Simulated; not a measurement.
Geometry relaxation, with input and output: WS$_{2}$ (part 1 of 2)

System: WS$_{2}$ (R3m, 3 atoms in the cell).
Method: DFT PBE, scalar-relativistic, plane waves, PAW, spin-polarised.

The structure derives from an entry of the Crystallography Open Database.

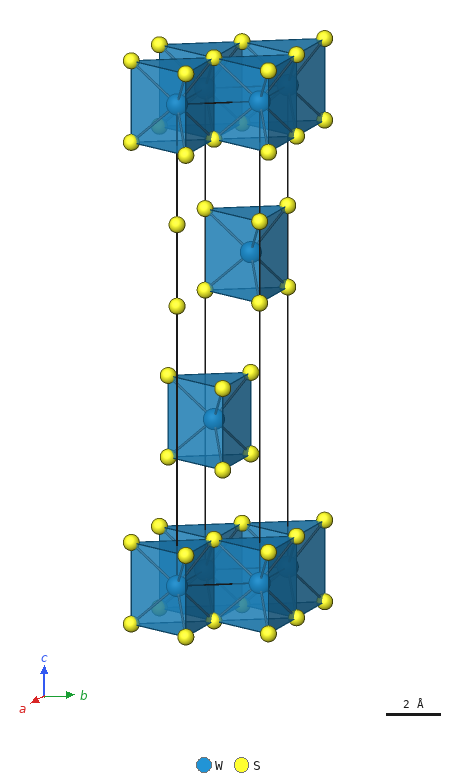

Figure 1. The starting structure (polyhedral view of the cell 3 times as large as that of the calculation, set on its symmetry axes, seen slightly off an axis; polyhedra are completed across the faces of the cell).

The input:
```yaml
crystal:
  lattice:
    - [1.5790001661, 0.911636171, 6.1633291484]
    - [-1.5790001661, 0.911636171, 6.1633291484]
    - [0.0, -1.8232723418, 6.1633291484]
  atoms:
    - { symbol: W, position: [0.0, 0.0, 0.0], spin: 0.05 }
    - { symbol: S, position: [0.7503, 0.7503, 0.7503] }
    - { symbol: S, position: [0.581, 0.581, 0.581] }
basis:
  ecutwfc: 420
  ecutrho_ratio: 4
kpoints:
  mp_grid: { grid: [12, 12, 12] }
hamiltonian:
  xc: pbe
scf:
  occupations: { method: gaussian, width: 0.05 }
  lower_state_search: "off"
output:
  forces: true
  stress: true
  eigenvalues: true
  populations: true
magnetization:
  spin_polarized: true
relax:
  f_tol: 0.02
  max_steps: 40
  cell: { stress_tol: 0.2, fix: [volume] }
checkpoint:
  read: start.run
  write: ck
  compress: false
  write_wavefunctions: false
  write_every: 100000
```

Run on 4 threads of Intel Xeon @ 2.50GHz (Skylake/Cascade Lake), 189 GiB of memory available, shared host.

Launch command:
```bash
dft run input.yaml --threads 4 --pin off --max-ram 9216MiB --backend cpu --events-out ev --progress --plain --runs-dir out
```

Log:
```
Warning: checkpoint.read: spin seed differs: saved f585175c40f3…, current f586ef76afa8…; the loaded state replaces the seed-built initial guess (but the starting_ns of a DFT+U solve that opens without the state's occupation matrices), so the run may converge into the producing seed's basin, or, where the symmetry group that follows from this deck's starting moments and starting_ns does not hold the saved magnetisation, lose that magnetisation at its first build. Where atoms have moved since the state was saved, this difference can also decide whether moments are moved with them. A self-consistent run of this deck without the state starts from its starting moments and, under a DFT+U term, its starting_ns
basis.fft_grid_basis auto: the FFT boxes are laid along the combinations [[1, 0, -1], [0, 1, -1], [0, 0, 1]] of the cell's own vectors, 3.158, 3.158 and 6.427 Å long. The dense box has 24×24×45 points. Along the cell's own vectors, as sized, it would have 45×45×45, 3.52 times as many. Of the 6 symmetry operations that the crystal satisfies within crystal.symmetry.tolerance (time reversal apart; of a slab, those that keep its plane) the dense box along the cell's own vectors carries 6, and the one as laid loses 4 of those. basis.fft_grid_basis: typed keeps the cell's own vectors: state it where this run's energies or levels are differenced outside the engine with another run's, or held beside a run that keeps those vectors.
Engine: dft, x86_64-unknown-linux-gnu
Pseudopotentials: kind: paw
Pseudopotential: W, paw, valence charge 14, recommended cutoff 420 eV (normal), W.paw
Pseudopotential: S, paw, valence charge 6, recommended cutoff 420 eV (normal), S.paw
Functional definition: PBE
  parameter kappa = 0.804
  parameter beta = 0.06672455060314922
  exchange = pbe_x(kappa = kappa, mu = beta*pi^2/3)
  correlation = pbe_c(beta = beta)
Crystal: 3 atoms, lattice volume = 53.232 Å³
Basis set: ecut = 420 eV, 1011 PW (Γ), FFT grids on a1−a3, a2−a3, a3, exchange–correlation on 48×48×90 points (8 copies of the dense FFT grid, shifted against one another)
Bands: 18, of which v1, the nominal top of the filled ones, is band 13 counted from 1 (12 counted from 0)
Symmetry: 6 space group operations
Space group: R3m (ITA 160), of the structure as read, at distance tolerance 3.8e-5 Å
Magnetic group: BNS 160.65 (UNI 1295), of the structure as read, at distance tolerance 3.8e-5 Å
k-points: 189 of 1728 (time reversal used)
Non-local potential: W, projectors of the file, l = 0: 3, l = 1: 2, l = 2: 2, l = 3: 1
Non-local potential: S, projectors of the file, l = 0: 2, l = 1: 2, l = 2: 2
PAW form: soft (Blöchl's): semilocal exchange-correlation on the pseudo side does not see the compensation charge
PAW one-centre angular grid: W, 590 points (default); XC on 64 Gauss nodes
PAW one-centre angular grid: S, 110 points (default); XC on 64 Gauss nodes
Initial density: read from a saved state, or passed on in memory by an earlier SCF of this step, an earlier step, the calling program or the single point that the run made first
Stability of the state it starts from, as read at its close in the collinear treatment: not read negative (Ritz values of 1 − χ₀K, real part plus size of imaginary part, from 0.69 to 0.72, by its mixing steps under the symmetry group of the SCF that read it); its run was given moments
Starting moments: Σ|m| = 0.05 μB on 1 of 3 sites; this step starts from the density that it was given
Initial wavefunctions: pseudopotential atomic-orbital guess
Functional: x = pbe(κ = 0.804, μ = 0.2195149727645171), c = pbe(β = 0.06672455060314922)
iter 1 solved again at ethr=4.12e-7 eV; its pass at ethr=3.10e-3 eV (dr2=1.07e-4 eV) is discarded
SCF iter   1: F=—  HF=-12191.366554 eV  |F-HF|=—  |Δ(HF+E_count)|=         —  Δρ=4.51e-7 (↑4.30e-7 ↓4.51e-7)  dr2=8.25e-10  dr2_m=2.30e-12  M=0.000 μB ∫|m|=0.000 μB  β_m=0.30  ethr=4.12e-7  ⟨swp⟩=3.0  Hψ=57186  notcnv=0
eigensolver tolerance schedule: the retry pair's looser diagonalisation over-reported the residual by 130019.73 of it (diagonalisation noise at an unbounded share of the residual, at the tolerance the schedule requests for it); recorded, not acted on — ethr = c·dr2/N_el stays at c = 1.0e-1
preconditioner: auto → none  [insulator: Δε(μ)=1.016 eV  Ē_g=9.528 eV  σ=0.050 eV  W_gap=1.00  n_scr=16 (ndim 8)  ℏωp=21.6 eV  f_vac=0.014  D(μ)=0.00/eV (n_scr^D=0)  ε∞_Penn≈6.1]
SCF iter   2: F=—  HF=-12191.366555 eV  |F-HF|=—  |Δ(HF+E_count)|=   8.38e-7  Δρ=3.44e-7 (↑3.44e-7 ↓3.20e-7)  dr2=9.67e-10  dr2_m=1.41e-12  M=0.000 μB ∫|m|=0.000 μB  β_m=0.30  ethr=3.17e-12  ⟨swp⟩=7.5  Hψ=31459  notcnv=0
SCF iter   3: F=-12191.366555 eV  HF=-12191.366555 eV  |F-HF|=3.27e-11  |Δ(HF+E_count)|=  1.49e-10  Δρ=1.40e-7 (↑1.40e-7 ↓1.22e-7)  dr2=5.37e-11  dr2_m=1.12e-12  M=0.000 μB ∫|m|=0.000 μB  ethr=3.17e-12  ⟨swp⟩=1.0  Hψ=15995  notcnv=0
WARN: the starting moments were not kept: the SCF closed with an absolute magnetisation of 1.2e-6 μB, where they sum to 0.05 μB in size (1 site). That is at most 0.1 of that sum. Measured as dr2_m measures the in/out step, that magnetisation stands 1.6e-13 eV from none, at or under the dr2_threshold of 1.0e-7 eV: it is no larger than a step whose dr2_m would equal this threshold. The system may hold no moment; this SCF shows only that its start led to no more than that. This SCF took its magnetisation from a saved state (the deck's checkpoint.read, a session's seed or a resume), or from the single point or search that the run made first, and not from the starting moments. Where the run's atoms have moved since that state, how it is taken is a key of its own (checkpoint.density_extrapolation: follow_atoms, where typed, takes the whole of its magnetisation to them with its atoms, but for some exceptions; the density_extrapolation keyword of a session's seed is the same key). To be rid of a resumed run's state, run its deck in a fresh run directory. To be rid of the state of a single point that the run made first, give starting moments in the input or, where a deck that gives them still makes one, type scf.lower_state_search: off. To try another start, run it without that state.
SCF 1 converged in 3 iterations: F = -12191.366555 eV  dr2 = 5.37e-11
  greatest PAW one-centre occupation: 1.000 electrons in one spin orbital (limit 2), on the W atom at site 0 (counted from 0), in its partial waves of l = 0
relax step   1: F+E_penalty+E_count = -12191.36655487 eV  Δ(F+E_penalty+E_count) = +0.000e0 eV  max|allowed force component| = 6.103e-1 eV/Å  Δτ_max = 0.0000 Å  P = +4.586 GPa  Ω = 53.232 Å³  fix = [volume]  reactions: volume +4.586 GPa  (3 SCF iters, dr2 threshold 1.00e-7 eV, accepted)
Initial density: handed on by an earlier stage of this run
Initial wavefunctions: those handed on with the density
iter 1 solved again at ethr=1.14e-5 eV; its pass at ethr=3.10e-3 eV (dr2=2.96e-3 eV) is discarded
SCF iter   1: F=—  HF=-12191.374109 eV  |F-HF|=—  |Δ(HF+E_count)|=         —  Δρ=9.74e-4 (↑9.74e-4 ↓9.71e-4)  dr2=2.93e-3  dr2_m=4.80e-7  M=0.000 μB ∫|m|=0.000 μB  β_m=0.30  ethr=1.14e-5  ⟨swp⟩=2.6  Hψ=40077  notcnv=0
preconditioner: auto → none  [insulator: Δε(μ)=0.990 eV  Ē_g=9.466 eV  σ=0.050 eV  W_gap=1.00  n_scr=16 (ndim 8)  ℏωp=21.6 eV  f_vac=0.012  D(μ)=0.00/eV (n_scr^D=0)  ε∞_Penn≈6.2]
SCF iter   2: F=—  HF=-12191.373762 eV  |F-HF|=—  |Δ(HF+E_count)|=   3.48e-4  Δρ=5.99e-4 (↑5.99e-4 ↓5.93e-4)  dr2=1.25e-3  dr2_m=2.54e-7  M=0.000 μB ∫|m|=0.000 μB  β_m=0.27  ethr=1.13e-5  ⟨swp⟩=2.0  Hψ=8946  notcnv=0
SCF iter   3: F=—  HF=-12191.373583 eV  |F-HF|=—  |Δ(HF+E_count)|=   1.78e-4  Δρ=4.30e-4 (↑4.30e-4 ↓4.27e-4)  dr2=2.56e-4  dr2_m=1.77e-7  M=0.000 μB ∫|m|=0.000 μB  β_m=0.36  ethr=4.79e-6  ⟨swp⟩=2.2  Hψ=8802  notcnv=0
SCF iter   4: F=—  HF=-12191.373561 eV  |F-HF|=—  |Δ(HF+E_count)|=   2.23e-5  Δρ=1.81e-4 (↑1.79e-4 ↓1.81e-4)  dr2=9.48e-5  dr2_m=3.65e-8  M=0.000 μB ∫|m|=0.000 μB  β_m=0.30  ethr=9.86e-7  ⟨swp⟩=2.3  Hψ=9829  notcnv=0
SCF iter   5: F=—  HF=-12191.373547 eV  |F-HF|=—  |Δ(HF+E_count)|=   1.36e-5  Δρ=7.23e-5 (↑7.14e-5 ↓7.23e-5)  dr2=4.52e-6  dr2_m=1.00e-8  M=0.000 μB ∫|m|=0.000 μB  β_m=0.50  ethr=3.64e-7  ⟨swp⟩=2.3  Hψ=8992  notcnv=0
SCF iter   6: F=—  HF=-12191.373548 eV  |F-HF|=—  |Δ(HF+E_count)|=   8.77e-7  Δρ=1.51e-5 (↑1.51e-5 ↓1.49e-5)  dr2=4.81e-7  dr2_m=4.68e-10  M=0.000 μB ∫|m|=0.000 μB  β_m=0.46  ethr=1.74e-8  ⟨swp⟩=2.5  Hψ=10517  notcnv=0
iter 7 did not close the SCF: its close was put off for a magnetic moment that had not settled (scf_convergence_deferred on its scf_iter line)
SCF iter   7: F=-12191.373548 eV  HF=-12191.373548 eV  |F-HF|=1.60e-8  |Δ(HF+E_count)|=   3.85e-8  Δρ=5.07e-6 (↑5.07e-6 ↓4.94e-6)  dr2=3.84e-8  dr2_m=8.95e-11  M=0.000 μB ∫|m|=0.000 μB  β_m=0.58  ethr=1.15e-9  ⟨swp⟩=4.8  Hψ=25525  notcnv=0
SCF iter   8: F=-12191.373548 eV  HF=-12191.373548 eV  |F-HF|=1.27e-10  |Δ(HF+E_count)|=  4.04e-10  Δρ=1.07e-6 (↑1.07e-6 ↓1.04e-6)  dr2=1.26e-9  dr2_m=9.32e-12  M=0.000 μB ∫|m|=0.000 μB  ethr=1.48e-10  ⟨swp⟩=2.0  Hψ=19810  notcnv=0
the starting moments were not kept: the SCF closed with an absolute magnetisation of 2.0e-6 μB, where they sum to 0.05 μB in size (1 site). That is at most 0.1 of that sum. Measured as dr2_m measures the in/out step, that magnetisation stands 4.5e-13 eV from none, at or under the dr2_threshold of 3.0e-7 eV: it is no larger than a step whose dr2_m would equal this threshold.
SCF 2 converged in 8 iterations: F = -12191.373548 eV  dr2 = 1.26e-9
relax step   2: F+E_penalty+E_count = -12191.37354832 eV  Δ(F+E_penalty+E_count) = -6.993e-3 eV  max|allowed force component| = 1.635e-1 eV/Å  Δτ_max = 0.0243 Å  P = +2.845 GPa  Ω = 53.232 Å³  energy of the carried Pulay correction = +3.193e-18 eV  fix = [volume]  reactions: volume +2.845 GPa  (8 SCF iters, dr2 threshold 3.00e-7 eV, accepted)
iter 1 solved again at ethr=4.04e-7 eV; its pass at ethr=3.10e-3 eV (dr2=1.05e-4 eV) is discarded
SCF iter   1: F=—  HF=-12191.374284 eV  |F-HF|=—  |Δ(HF+E_count)|=         —  Δρ=2.17e-4 (↑2.17e-4 ↓2.17e-4)  dr2=1.18e-4  dr2_m=1.66e-8  M=0.000 μB ∫|m|=0.000 μB  β_m=0.30  ethr=4.04e-7  ⟨swp⟩=2.6  Hψ=39296  notcnv=0
preconditioner: auto → none  [insulator: Δε(μ)=0.998 eV  Ē_g=9.475 eV  σ=0.050 eV  W_gap=1.00  n_scr=16 (ndim 8)  ℏωp=21.6 eV  f_vac=0.013  D(μ)=0.00/eV (n_scr^D=0)  ε∞_Penn≈6.2]
SCF iter   2: F=—  HF=-12191.374265 eV  |F-HF|=—  |Δ(HF+E_count)|=   1.85e-5  Δρ=1.26e-4 (↑1.26e-4 ↓1.25e-4)  dr2=4.36e-5  dr2_m=8.83e-9  M=0.000 μB ∫|m|=0.000 μB  β_m=0.30  ethr=4.04e-7  ⟨swp⟩=2.0  Hψ=8920  notcnv=0
SCF iter   3: F=—  HF=-12191.374259 eV  |F-HF|=—  |Δ(HF+E_count)|=   6.30e-6  Δρ=9.32e-5 (↑9.32e-5 ↓9.31e-5)  dr2=1.69e-5  dr2_m=5.17e-9  M=0.000 μB ∫|m|=0.000 μB  β_m=0.34  ethr=1.68e-7  ⟨swp⟩=2.0  Hψ=8856  notcnv=0
SCF iter   4: F=—  HF=-12191.374256 eV  |F-HF|=—  |Δ(HF+E_count)|=   2.77e-6  Δρ=3.05e-5 (↑3.02e-5 ↓3.05e-5)  dr2=1.98e-6  dr2_m=9.57e-10  M=0.000 μB ∫|m|=0.000 μB  β_m=0.30  ethr=6.49e-8  ⟨swp⟩=2.3  Hψ=9795  notcnv=0
iter 5 did not close the SCF: its close was put off for a magnetic moment that had not settled (scf_convergence_deferred on its scf_iter line)
SCF iter   5: F=-12191.374256 eV  HF=-12191.374256 eV  |F-HF|=5.58e-10  |Δ(HF+E_count)|=   2.21e-7  Δρ=1.63e-5 (↑1.62e-5 ↓1.63e-5)  dr2=2.19e-7  dr2_m=3.68e-10  M=0.000 μB ∫|m|=0.000 μB  β_m=0.46  ethr=1.15e-9  ⟨swp⟩=3.5  Hψ=27409  notcnv=0
SCF iter   6: F=-12191.374256 eV  HF=-12191.374256 eV  |F-HF|=3.45e-9  |Δ(HF+E_count)|=   2.17e-8  Δρ=3.05e-6 (↑3.05e-6 ↓3.05e-6)  dr2=1.18e-8  dr2_m=2.18e-11  M=0.000 μB ∫|m|=0.000 μB  ethr=8.43e-10  ⟨swp⟩=2.0  Hψ=24528  notcnv=0
the starting moments were not kept: the SCF closed with an absolute magnetisation of 1.6e-6 μB, where they sum to 0.05 μB in size (1 site). That is at most 0.1 of that sum. Measured as dr2_m measures the in/out step, that magnetisation stands 4.6e-13 eV from none, at or under the dr2_threshold of 3.0e-7 eV: it is no larger than a step whose dr2_m would equal this threshold.
SCF 3 converged in 6 iterations: F = -12191.374256 eV  dr2 = 1.18e-8
```

Cost: the PBE fixed-volume relaxation behind this (3 atoms in its input) took 86 s on 4 threads of Intel Xeon at 2.5 GHz (Skylake/Cascade Lake). The machine was shared, so the time is rough. The program was a development build.
